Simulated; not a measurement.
## Formation energy and levels of the vacancy V_C in SiC (F-43m)

Wanted: the transition levels of a vacancy in SiC (F-43m), from a cell of 54 host atoms with 1 C taken out.

Calculated with an electronic-structure code; place-levels on r2SCAN runs: charge-transition levels and formation energies with image-charge correction and potential alignment at the atomic sites.

The experiments to compare with:

For SiC, cubic 3C zincblende (literature value), “Insight into the structural, elastic and electronic properties of a new orthorhombic 6O-SiC polytype” (2020, pmc:7200658) quotes earlier work: band gap (indirect gap) 2.4 eV [literature value; measurement temperature and method not stated].

This is a report of a sequence of runs, with most program output left out.

## (1) Set-up

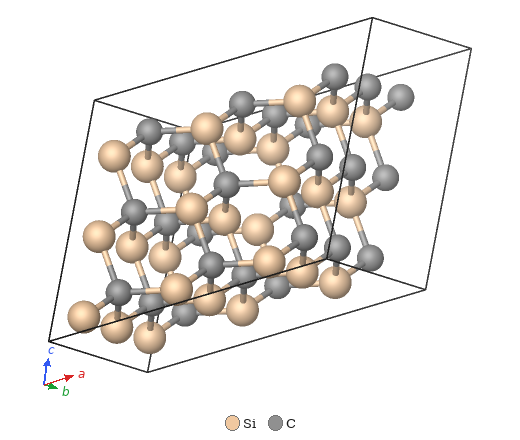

The cell as given, slightly off an axis (silicon light orange, carbon grey).

The cell holds 53 atoms: 27 Si and 26 C. Cell: a = 9.242 Å, b = 9.242 Å, c = 9.242 Å, α = 60.0°, β = 60.0°, γ = 60.0°. It derives from SiC (space group F-43m). Nearest the centre at fractional (0.417, 0.417, 0.417): Si28 at 1.89 Å, Si32 at 1.89 Å, Si44 at 1.89 Å, Si27 at 1.89 Å, C33 at 3.08 Å, C45 at 3.08 Å, C29 at 3.08 Å, C16 at 3.08 Å.

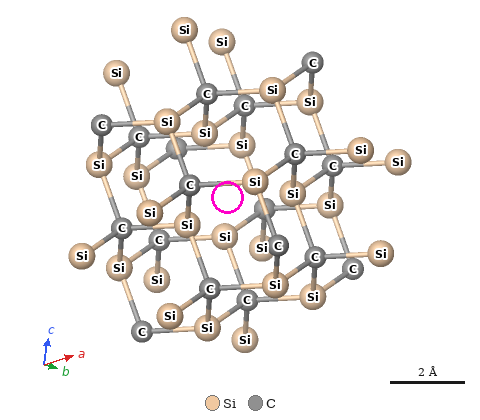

The atoms within 5 Å of the centre. A ring marks the centre wherever it is empty.

The host's dielectric constants go in as inputs: 7.01 for the electrons alone, 10.34 with the ions, computed on the host (DFPT, PBEsol, on the LDA cell), and a cell off the functional's own equilibrium shifts the ionic part.

The cell's shortest repeat is 9.2 Å.

## (2) Charge states

Levels follow from differences of total energies between charge states, each relaxed by itself.

Random displacements of about 0.05 Å break the site symmetry at the start, so that the relaxation can reach a distorted minimum if there is one. Forces are taken on a 2×2×2 shifted mesh. The cell holds 2 electrons more than the neutral one, with a uniform background that keeps it neutral on the whole.

The sampling was tested on the host first: at the k-points planned (1x1x1 shifted 0.25 0.25 0.25) its energy lies 0.119 eV an atom from the dense-mesh value, so the final energies take a denser sampling.

One state's input; the others differ in charge, spin, start and seed, and in occupations where the table says so.

File qm2.relax/input.yaml:

```yaml
crystal:
  lattice:
    - [0.0, 6.53484224, 6.53484224]
    - [6.53484224, 0.0, 6.53484224]
    - [6.53484224, 6.53484224, 0.0]
  atoms:
    - { symbol: Si, position: [0.0, 0.0, 0.0] }
    - { symbol: C, position: [0.08333333, 0.08333333, 0.08333333] }
[... 7 atom lines left out ...]
    - { symbol: C, position: [0.08333333, 0.41666667, 0.41666667] }
[... 1 atom line left out ...]
    - { symbol: C, position: [0.08333333, 0.41666667, 0.75] }
[... 2 atom lines left out ...]
    - { symbol: Si, position: [0.0, 0.66666667, 0.33333333] }
    - { symbol: C, position: [0.08333333, 0.75, 0.41666667] }
[... 5 atom lines left out ...]
    - { symbol: C, position: [0.41666667, 0.08333333, 0.41666667] }
[... 1 atom line left out ...]
    - { symbol: C, position: [0.41666667, 0.08333333, 0.75] }
[... 1 atom line left out ...]
    - { symbol: C, position: [0.41666667, 0.41666667, 0.08333333] }
    - { symbol: Si, position: [0.33333333, 0.33333333, 0.33333333] }
    - { symbol: Si, position: [0.33333333, 0.33333333, 0.66666667] }
    - { symbol: C, position: [0.41666667, 0.41666667, 0.75] }
[... 1 atom line left out ...]
    - { symbol: C, position: [0.41666667, 0.75, 0.08333333] }
    - { symbol: Si, position: [0.33333333, 0.66666667, 0.33333333] }
    - { symbol: C, position: [0.41666667, 0.75, 0.41666667] }
    - { symbol: Si, position: [0.33333333, 0.66666667, 0.66666667] }
[... 4 atom lines left out ...]
    - { symbol: C, position: [0.75, 0.08333333, 0.41666667] }
[... 3 atom lines left out ...]
    - { symbol: C, position: [0.75, 0.41666667, 0.08333333] }
    - { symbol: Si, position: [0.66666667, 0.33333333, 0.33333333] }
    - { symbol: C, position: [0.75, 0.41666667, 0.41666667] }
    - { symbol: Si, position: [0.66666667, 0.33333333, 0.66666667] }
[... 3 atom lines left out ...]
    - { symbol: Si, position: [0.66666667, 0.66666667, 0.33333333] }
[... 2 atom lines left out ...]
    - { symbol: C, position: [0.75, 0.75, 0.75] }
  host:
    repeats: [3, 3, 3]
    atoms:
      - { symbol: Si, position: [0.0, 0.0, 0.0] }
      - { symbol: C, position: [0.25, 0.25, 0.25] }
total_charge: -2
basis:
  ecutwfc: 500
  xc_grid: 2
hamiltonian:
  xc: r2scan
kpoints:
  mp_grid: { grid: [2, 2, 2], shift: [0.5, 0.5, 0.5] }
scf:
  occupations: { method: fixed }
  max_iter: 100
output:
  forces: true
  charged_corrections:
    epsilon: 7.01
    static_epsilon: 10.34
    defect_position: [0.416667, 0.416667, 0.416667]
relax:
  f_tol: 0.02
  max_steps: 80
  random_displacement: { amplitude: 0.05, seed: 210 }
checkpoint:
  write: "../qm2.relax.run"
  compress: false
  write_wavefunctions: true
  write_every: 100000
```

Started as:

```console
$ dft run input.yaml --threads 4 --pin off --max-ram 7536MiB --backend cpu --events-out ev --progress --plain --runs-dir out
```

The run of this state that the levels use, under r2SCAN:

File qm2.point/input.yaml:

```yaml
crystal:
  checkpoint: "../qm2.relax.run"
  host: checkpoint
total_charge: -2
basis:
  ecutwfc: 500
  xc_grid: 2
hamiltonian:
  xc: r2scan
kpoints:
  mp_grid: { grid: [2, 2, 2], shift: [0.5, 0.5, 0.5] }
scf:
  occupations: { method: fixed }
  max_iter: 100
output:
  forces: true
  eigenvalues: true
  charged_corrections:
    epsilon: 7.01
    static_epsilon: 10.34
    defect_position: [0.416667, 0.416667, 0.416667]
  eigenstates: { localisation: true }
  populations: true
checkpoint:
  read: "../qm2.relax.run"
  write: "../qm2.point.run"
  compress: false
  write_wavefunctions: false
  write_every: 100000
```

Relaxations under r2SCAN at a 2×2×2 shifted mesh; times on 4 threads of Arm Neoverse V1, shared host:

```
charge  moment (μB)  occupations    outcome  steps  largest displacement against the far atoms (Å)     time
    −2            0        fixed  converged     13                                            0.64  4.3 min
    −2            2        fixed  converged     13                                            0.23   11 min
    −1            1        fixed    timeout     14                                               -   14 min
     0            0        fixed  converged     14                                            0.19  4.3 min
     0            2        fixed  converged      7                                            0.07  7.4 min
    +1            1        fixed  converged      7                                            0.08  6.8 min
    +2            0        fixed  converged      5                                            0.13  1.9 min
    +2            2        fixed  converged      7                                            0.07  7.7 min
```

Single points under r2SCAN at a 2×2×2 shifted mesh; times on 4 threads of Arm Neoverse V1, shared host:

```
charge  moment (μB)  occupations    outcome  time
    −2            0        fixed  converged  21 s
    −2            2        fixed  converged  61 s
     0            0        fixed  converged  25 s
     0            2        fixed  converged  58 s
    +1            1        fixed  converged  52 s
    +2            0        fixed  converged  24 s
    +2            2        fixed  converged  49 s
```

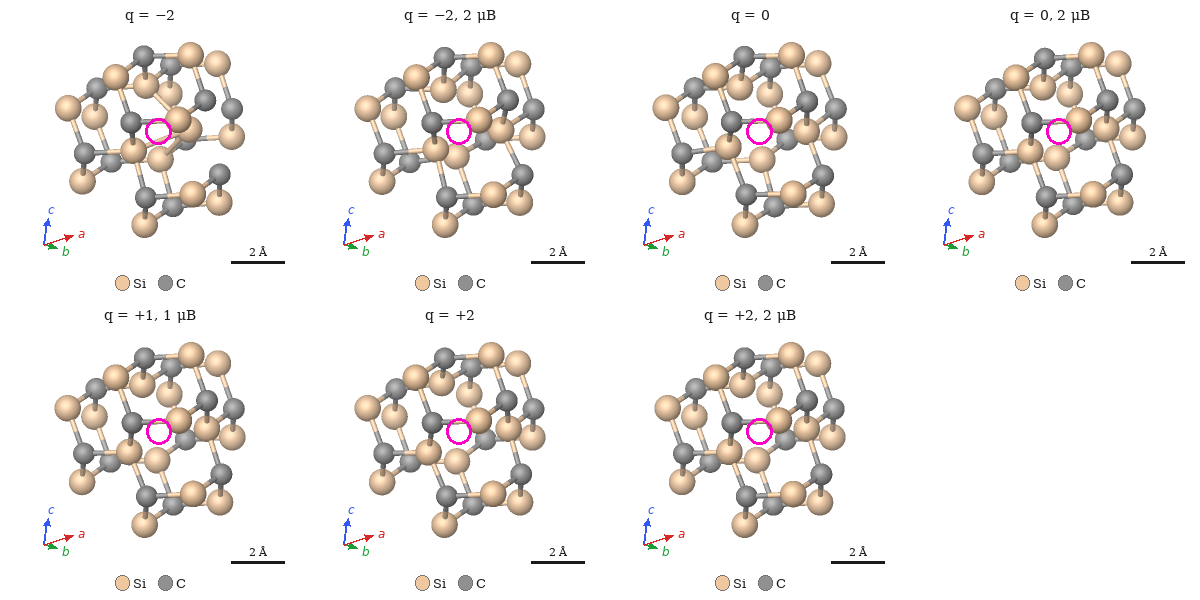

The structures near the centre after relaxation with r2SCAN, by charge. A ring marks the centre wherever it is empty.

Distances (Å) from the ideal centre to the nearest atoms after relaxation with r2SCAN:

```
charge  moment (μB)       1.       2.       3.       4.      5.      6.
    −2            0  Si 1.25  Si 1.84  Si 1.84  Si 1.84  C 3.02  C 3.02
    −2            2  Si 1.68  Si 1.73  Si 1.75  Si 1.75  C 3.04  C 3.04
     0            0  Si 1.85  Si 1.85  Si 1.85  Si 1.87  C 2.99  C 2.99
     0            2  Si 1.85  Si 1.85  Si 1.90  Si 1.90  C 3.04  C 3.04
    +1            1  Si 1.95  Si 1.95  Si 1.95  Si 1.96  C 3.07  C 3.07
    +2            0  Si 2.01  Si 2.02  Si 2.02  Si 2.02  C 3.07  C 3.07
    +2            2  Si 1.93  Si 1.94  Si 1.94  Si 1.96  C 3.07  C 3.07
```

## (3) Placing the levels, r2SCAN

A charged cell interacts with its images and the background, and its potential has another zero than the host's. place-levels removes the first by a point-charge model, screened by the static dielectric constant since the ions have relaxed around the charge, and the second by comparing potentials at atoms far from the defect.

The host is a run of the defect-free crystal in the same cutoffs, grids and k-points, so that basis and sampling errors cancel in part in the differences. The host is run in a cell of 2 atoms on a matching mesh. Its band edges are searched through the zone by a band path, so the gap is smaller than, or equal to, that on the mesh. Chemical potentials are energies per atom of C (diamond), run with the same functional and cutoff. Carbon is taken as diamond, which semilocal functionals can put about 0.1 eV an atom over graphite.

File levels.point.yaml:

```yaml
host:
  run: host.point.run
states: [qm2.point.run, qm2_M2.point.run, q0.point.run, q0_M2.point.run, qp1_M1.point.run, qp2.point.run, qp2_M2.point.run]
geometry_from:
  qm2.point.run: qm2.relax.run
  qm2_M2.point.run: qm2_M2.relax.run
  q0.point.run: q0.relax.run
  q0_M2.point.run: q0_M2.relax.run
  qp1_M1.point.run: qp1_M1.relax.run
  qp2.point.run: qp2.relax.run
  qp2_M2.point.run: qp2_M2.relax.run
  host.point.run: host.relax.run
chemical_potentials:
  C:
    energy: -251.555749
    dataset: <sha256 of the dataset>
epsilon: 7.01
static_epsilon: 10.34
vertical:
  - { from: qm2.point.run, to: qm2.point_neutral.run }
  - { from: qm2_M2.point.run, to: qm2_M2.point_neutral.run }
  - { from: qp1_M1.point.run, to: qp1_M1.point_neutral.run }
  - { from: qp2.point.run, to: qp2.point_neutral.run }
  - { from: qp2_M2.point.run, to: qp2_M2.point_neutral.run }
```

Started as:

```console
$ dft place-levels levels.point.yaml -- --threads 4 --pin off --max-ram 7536MiB
```

It took 0.73 s on 4 threads of Arm Neoverse V1, shared host.

Under r2SCAN the gap is 1.71 eV, (+2/+1) 1.17, (+1/0) 1.69, (0/−2) 2.16 (outside the gap) (with band filling) eV.

Levels between the charges placed, in eV above the valence top:

```
        gap (eV)  (+2/+1)  (+1/0)  (0/−2)
r2SCAN      1.71     1.17    1.69    2.16
```

Corrections by state:

```
charge  moment (μB)  image terms and alignment (eV)  band filling (eV)  ε used  over the lowest of its charge, as the program ranks them, band filling apart (eV)
    +2          0.0                           0.434                  -   10.34                                                                              0.000
    +1          1.0                           0.021                  -   10.34                                                                              0.000
     0          0.0                           0.000                  -       -                                                                              0.000
    −2          0.0                           1.189             -0.650   10.34                                                                              0.000
    +2          2.0                           0.296                  -   10.34                                                                              1.906
     0          2.0                           0.000                  -       -                                                                              0.128
    −2          2.0                           1.160                  -   10.34                                                                              0.181
```

The charged structures listed were also run neutral, and place-levels reads from each pair, by the potential or the spins, how wide the charge is by which they differ; that can be the carrier of either run.

```
charge  rms radius (Å)  spread where it is widest against the cell (Å)  wide from (Å)  reading
    +2             2.5                                            1.43           1.31     wide
    +1             2.3                                            1.32           1.31     wide
    −2             2.2                                            1.30           1.31   narrow
```

The neutral runs of these pairs need not share the spin of the lowest neutral state, and very wide values only mean spread over the cell.

From the program's caveats on the states, each cut to its opening words:

- charge +2: it parts from the run at its places by a charge that spreads by about 1.4 Å along one vector (1.3 Å or more is wide), by its potential at epsilon 7.01, taken [...]
- charge +2: its alignment with the host at atomic sites is doubtful: the mean over the far sites moves by -0.2761 eV from their farther parts to their nearer, more than [...]
- charge +1 (1 μB): it parts from the run at its places by a charge that spreads by about 1.3 Å along one vector (1.3 Å or more is wide), by its potential at epsilon 7.01, taken [...]
- charge +1 (1 μB): its alignment with the host at atomic sites is doubtful: the mean over the far sites moves by -0.1450 eV from their farther parts to their nearer, more than [...]
- charge +1 (1 μB), +2 (2 μB), 0 (2 μB): filled levels lie above empty ones at the fixed electron count
- charge +1 (1 μB), +2 (2 μB), 0 (2 μB), −2 (2 μB): flagged: stability check not made
- charge −2, −2 (2 μB): it parts from the run that its charge is read beside by 2 carriers, of which the mean alone is read, by its potential at epsilon 7.01, taken for that of held [...]
- charge −2: a band-filling correction moves a carrier to the host's band edge, which changes its energy by -0.650 eV
- charge −2: its alignment with the host at atomic sites is doubtful: the mean over the far sites moves by +0.1237 eV from their farther parts to their nearer, more than [...]
- charge +2 (2 μB): it parts from the run at its places by a charge that spreads by about 2.1 Å along one vector (1.3 Å or more is wide), by its potential at epsilon 7.01, taken [...]
- charge +2 (2 μB): its alignment with the host at atomic sites is doubtful: the mean over the far sites moves by -0.0648 eV from their farther parts to their nearer, more than [...]
- charge +2 (2 μB): its moments are held at its close (magnetization.spin_locking), by a field of 1.092 eV a Bohr magneton, and its energy and levels are of the state that this [...]
- charge −2 (2 μB): its alignment with the host at atomic sites is doubtful: the mean over the far sites moves by +0.1372 eV from their farther parts to their nearer, more than [...]

Chemical potentials of the elements' reference phases, run alike. Formation energy by charge state (elemental references; gap 1.71 eV):

```
charge  at valence top (eV)  at conduction bottom (eV)  correction included (eV)
    +2                 2.27                       5.69                      0.43
    +1                 3.44                       5.15                      0.02
     0                 5.12                       5.12                      0.00
    −2                 9.45                       6.02                      0.54
```

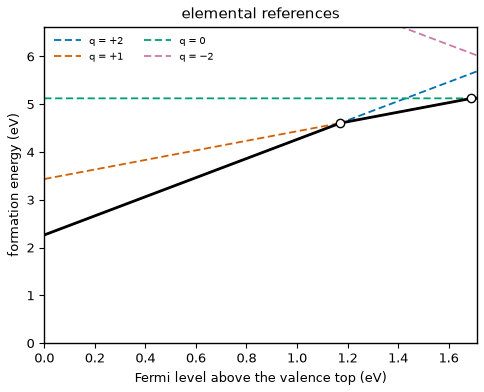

Formation energy against Fermi level; the thick line follows the lowest charge state and circles mark the transition levels.

## (4) Placing the levels, PBEsol

PBEsol on the same structure is run to see how far the result rests on the functional, though not on the errors that semilocal functionals share.

File qm2.pbesol/input.yaml:

```yaml
crystal:
  checkpoint: "../qm2.relax.run"
  host: checkpoint
total_charge: -2
basis:
  ecutwfc: 420
  xc_grid: 2
hamiltonian:
  xc: pbesol
kpoints:
  mp_grid: { grid: [2, 2, 2], shift: [0.5, 0.5, 0.5] }
scf:
  occupations: { method: fermi_dirac, width: 0.01 }
  max_iter: 100
output:
  forces: true
  eigenvalues: true
  charged_corrections:
    epsilon: 7.01
    static_epsilon: 10.34
    defect_position: [0.416667, 0.416667, 0.416667]
checkpoint:
  write: "../qm2.pbesol.run"
  compress: false
  write_wavefunctions: false
  write_every: 100000
```

It took 20 s on 4 threads; peak memory 1.8 GiB.

File levels.pbesol.yaml:

```yaml
host:
  run: host.pbesol.run
  levels_from: { run: edges.pbesol.run }
states: [qm2.pbesol.run, qm2_M2.pbesol.run, q0.pbesol.run, q0_M2.pbesol.run, qp1_M1.pbesol.run, qp2.pbesol.run, qp2_M2.pbesol.run]
geometry_from:
  qm2.pbesol.run: qm2.relax.run
  qm2_M2.pbesol.run: qm2_M2.relax.run
  q0.pbesol.run: q0.relax.run
  q0_M2.pbesol.run: q0_M2.relax.run
  qp1_M1.pbesol.run: qp1_M1.relax.run
  qp2.pbesol.run: qp2.relax.run
  qp2_M2.pbesol.run: qp2_M2.relax.run
  host.pbesol.run: host.relax.run
chemical_potentials:
  C:
    energy: -246.667945
    dataset: <sha256 of the dataset>
```

Started as:

```console
$ dft place-levels levels.pbesol.yaml -- --threads 4 --pin off --max-ram 7536MiB
```

It took 0.45 s on 4 threads.

Under PBEsol the gap is 1.24 eV, (+2/+1) 0.91, (+1/0) 1.46 (outside the gap), (0/−2) 1.67 (outside the gap) (with band filling) eV; the stage before (r2SCAN) gave a gap of 1.71 eV and levels within 0.49 eV of these.

## (5) Side by side

Levels between neighbouring charges, in eV above each run's own valence top:

```
                                                 gap (eV)  (+2/+1)  (+1/0)  (0/−2)  CPU time a state at this stage (restarts are quicker than cold starts)
                     r2SCAN, 2×2×2 shifted mesh      1.71     1.17    1.69    2.16                                                                 2.7 min
PBEsol on r2SCAN structures, 2×2×2 shifted mesh      1.24     0.91    1.46    1.67                                                                 2.7 min
```

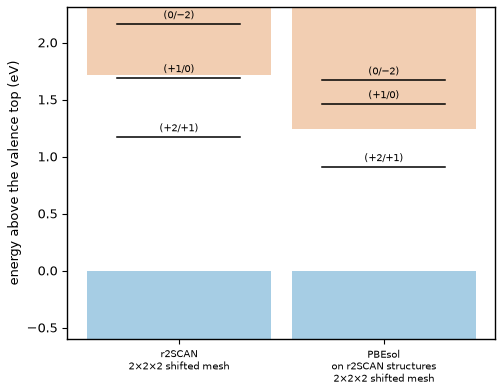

Levels between stable charges at each rung, each against its own band edges (shaded).

## (6) What came out

| Quantity | Value |
| --- | --- |
| gap of the host | 1.71 eV (r2SCAN) |
| level (plus 2/plus 1) | 1.17 eV above the valence top |
| level (plus 1/0) | 1.69 eV above the valence top |
| level (0/minus 2) | 2.16 eV above the valence top, past the conduction bottom (2.49 eV above the valence top without the band-filling term) |
| lowest of the charges placed, just above the valence top (0.02 eV) | +2 |
| lowest of the charges placed, just below the conduction bottom (0.02 eV) | 0 |
| lowest formation energy at mid-gap of the charges run, elemental references | 3.98 eV |

**Reading.** Of the charges placed (−2, 0, +1 and +2), the lowest changes at 1.17 eV (+2/+1) and 1.69 eV (+1/0) above the valence top, in a gap of 1.71 eV. (+1/0) lies 0.02 eV from a band edge, less than the doubt on such levels. Charge −1 is missing from the list. Charges above +2 were not placed, so these runs say nothing of levels that involve them. States placed: +2 at 0 μB and 2 μB; +1 at 1 μB; 0 at 0 μB and 2 μB; −2 at 0 μB and 2 μB. Other spin states or structures, where not listed, weren't placed. The program finds carriers beyond a band edge of the host and adds a band-filling term at charge −2 (-0.65 eV); steps to such a charge show no bound level, and a defect level inside a band would be read the same way. Charge −1 was tried but is not among the states placed, since no run of it finished at this stage. The program doubts the alignment of potentials for at least one state, a sign that the cell is small. Keep in mind: r2SCAN makes the gap too small and tends to spread out bound carriers.

Comparison with the measured values:

| quantity | measured | PBEsol | r2SCAN |
| --- | --- | --- | --- |
| band gap (least gap of the host) (eV) | 2.4 | 1.24 (-1.16 eV) | 1.71 (-0.69 eV) |

Measured values from pmc:7200658 (2020).

Verdict: For the band gap, of the levels listed nearest comes r2SCAN (-0.69 eV, a clear miss) and farthest PBEsol (-1.16 eV, a clear miss). Local and semilocal functionals usually give gaps below the measured ones. Zero-point and thermal motion shift the measured gap.

[Logs are printed without paths, hosts, clocks, repeated set-up lines and the standing remarks that a program may print on its own settings, such as how far it seeks lower states.]

[Hosts, paths, dates, database ids (printed as entryN), source tags and the programs' standing remarks are cut or masked in the printed files.]

[Where a table of states has a column of steps, it counts the stored structures, which are thinned; the runs took as many ionic steps or more.]

[A defect's name tells the site on which it was built; relaxed atoms can leave that site.]

[For some hosts the program warned that the k-mesh of the response run may be too coarse for force constants and the static dielectric constant; such warnings are not shown here.]
